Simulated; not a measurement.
**Be3ZnO: from a guess to a relaxed structure**

Aim: relax a trial structure of Be3ZnO and see where it ends.

Program: an electronic-structure code. Level of theory: DFT PBE, scalar-relativistic, plane waves, PAW. These are calculated values, not measurements.

**1. The system as given**

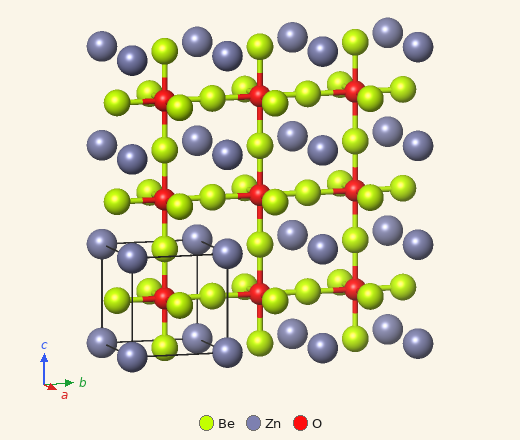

The starting structure, seen slightly off an axis (beryllium green, zinc blue, oxygen red). 1×3×3 cells are drawn. Atoms on the faces are drawn again on the opposite ones.

Structure file:

```cif
data_structure
_symmetry_space_group_name_H-M 'Pm-3m'
_symmetry_Int_Tables_number 221
_cell_length_a 3.5129
_cell_length_b 3.5129
_cell_length_c 3.5129
_cell_angle_alpha 90.000
_cell_angle_beta 90.000
_cell_angle_gamma 90.000
_cell_volume 43.35
loop_
_atom_site_label
_atom_site_type_symbol
_atom_site_symmetry_multiplicity
_atom_site_Wyckoff_symbol
_atom_site_fract_x
_atom_site_fract_y
_atom_site_fract_z
_atom_site_occupancy
Be1 Be 3 c 0.00000 0.50000 0.50000 1
Zn1 Zn 1 a 0.00000 0.00000 0.00000 1
O1 O 1 b 0.50000 0.50000 0.50000 1
```

The cell is invented: species swapped into a database cell of CuNi3N (Pm-3m, No. 221), with Zn on the Cu sites, Be on the Ni sites and O on the N sites. The dimensions are guesses.

**2. Probe: one point on a coarse mesh**

The input, input.yaml:

```yaml
crystal:
  lattice:
    - [3.51289898, 0.0, 0.0]
    - [0.0, 3.51289898, 0.0]
    - [0.0, 0.0, 3.51289898]
  atoms:
    - { symbol: Be, position: [0.0, 0.5, 0.5] }
    - { symbol: Be, position: [0.5, 0.5, 0.0] }
    - { symbol: Be, position: [0.5, 0.0, 0.5] }
    - { symbol: Zn, position: [0.0, 0.0, 0.0] }
    - { symbol: O, position: [0.5, 0.5, 0.5] }
basis:
  ecutwfc: 420
kpoints:
  mp_grid: { grid: [6, 6, 6] }
hamiltonian:
  xc: pbe
scf:
  occupations: { method: gaussian, width: 0.1 }
  lower_state_search: "off"
output:
  forces: true
  stress: true
  eigenvalues: true
```

The run is started by

```console
> dft run input.yaml --threads 1 --pin off --max-ram 2560MiB --backend cpu --events-out ev --progress --plain --runs-dir out
```

Log, cut to the lines that bear on the results:

```text
Warning: RAYON_NUM_THREADS=1 ignored (pool sized by the plan → 1); use --threads N
[...]
Pseudopotentials: kind: paw
Pseudopotential: Be, paw, valence charge 2, recommended cutoff 420 eV (normal), Be.paw
Pseudopotential: Zn, paw, valence charge 12, recommended cutoff 420 eV (normal), Zn.paw
Pseudopotential: O, paw, valence charge 6, recommended cutoff 420 eV (normal), O.paw
Functional definition: PBE
[...]
Crystal: 5 atoms, lattice volume = 43.351 Å³
Basis set: ecut = 420 eV, 847 PW (Γ), exchange–correlation on 48×48×48 points (8 copies of the dense FFT grid, shifted against one another)
Bands: 17, of which v1, the nominal top of the filled ones, is band 12 counted from 1 (11 counted from 0)
Symmetry: 48 space group operations
[...]
Fermi energy:    11.271832 eV
[...]
--- Forces (eV/Å), atoms counted from 1 ---
  atom   1  Be     0.00000000     0.00000000     0.00000000
  atom   2  Be     0.00000000    -0.00000000    -0.00000000
  atom   3  Be    -0.00000000     0.00000000    -0.00000000
  atom   4  Zn    -0.00000000     0.00000000     0.00000000
  atom   5  O      0.00000000    -0.00000000     0.00000000
[...]
--- Stress (GPa, compression-positive) ---
        7.664674       0.000000       0.000000
        0.000000       7.664674       0.000000
        0.000000      -0.000000       7.664674
  P = ⅓ Tr σ = 7.6647 GPa (76.647 kbar)
--- Band table (eV; the first three rows and the last of 20) ---
  k-point 0: bands = ["-11.6700", "1.6670", "1.6670", "1.6670", "2.1821", "2.6957", "2.6957", "2.9737", "2.9737", "2.9737", "12.2462", "12.2462", "12.2462", "13.2836", "13.2836", "17.1827", "17.1827"]
[...]
```

Wall time 1.6 s (1 thread of Intel Xeon at 2.70GHz, shared host); peak memory 0.32 GiB.

Read-out: pressure 7.7 GPa, largest force 0.00 eV/Å, gap on this mesh none (metal). A cheap, loose relaxation comes first.

**3. Spin check on a coarse mesh**

Changes to input.yaml since step 2:

```diff
@@ -10,3 +10,3 @@
     - { symbol: Zn, position: [0.0, 0.0, 0.0] }
-    - { symbol: O, position: [0.5, 0.5, 0.5] }
+    - { symbol: O, position: [0.5, 0.5, 0.5], spin: 1.0 }
 basis:
@@ -24 +24,4 @@
   eigenvalues: true
+  populations: true
+magnetization:
+  spin_polarized: true
```

The run is started by

```console
> dft run input.yaml --threads 1 --pin off --max-ram 2560MiB --backend cpu --events-out ev --progress --plain --runs-dir out
```

Log, cut to the lines that bear on the results:

```text
[...]
SCF converged after 15 iterations
Magnetization: 0.0000 μB (12.0000 up, 12.0000 down)
Absolute magnetization: 0.0000 μB (∫|ρ↑−ρ↓|, with the PAW one-centre terms)
Spin contamination: 0.0000 ħ² per cell (⟨S²⟩ above its minimum at these occupations)
[...]
  k-point 0 ↑: bands = ["-11.6698", "1.6671", "1.6671", "1.6671", "2.1821", "2.6958", "2.6958", "2.9738", "2.9738", "2.9738", "12.2462", "12.2462", "12.2462", "13.2836", "13.2836", "17.1827", "17.1827", "17.1827"]
[...]
--- Löwdin populations: 5 sites ---
  site symbol       q [e]    m [muB]
     0     Be      0.9388     0.0000
     1     Be      0.9388     0.0000
     2     Be      0.9388     0.0000
     3     Zn     11.4247     0.0000
     4      O      7.3475    -0.0000
  spilling = 0.100481 (of n_electrons = 24.000000)
```

Wall time 3.5 s (1 thread of Intel Xeon at 2.70GHz, shared host); peak memory 0.33 GiB.

Site by site:

| atom | Löwdin electrons |
| --- | --- |
| Be1 | 0.94 |
| Be2 | 0.94 |
| Be3 | 0.94 |
| Zn4 | 11.42 |
| O5 | 7.35 |

The Löwdin counts miss 2.41 of the 24 electrons, which the atomic orbitals do not span, so they are no charges.

The same cell is solved with trial moments on O. The largest site moment that stays is 0.00 μB and the cell's total 0.00 μB. The workflow keeps spin only above 0.25 μB on a site, so the next run goes without spin.

[end of part 1 of 3]
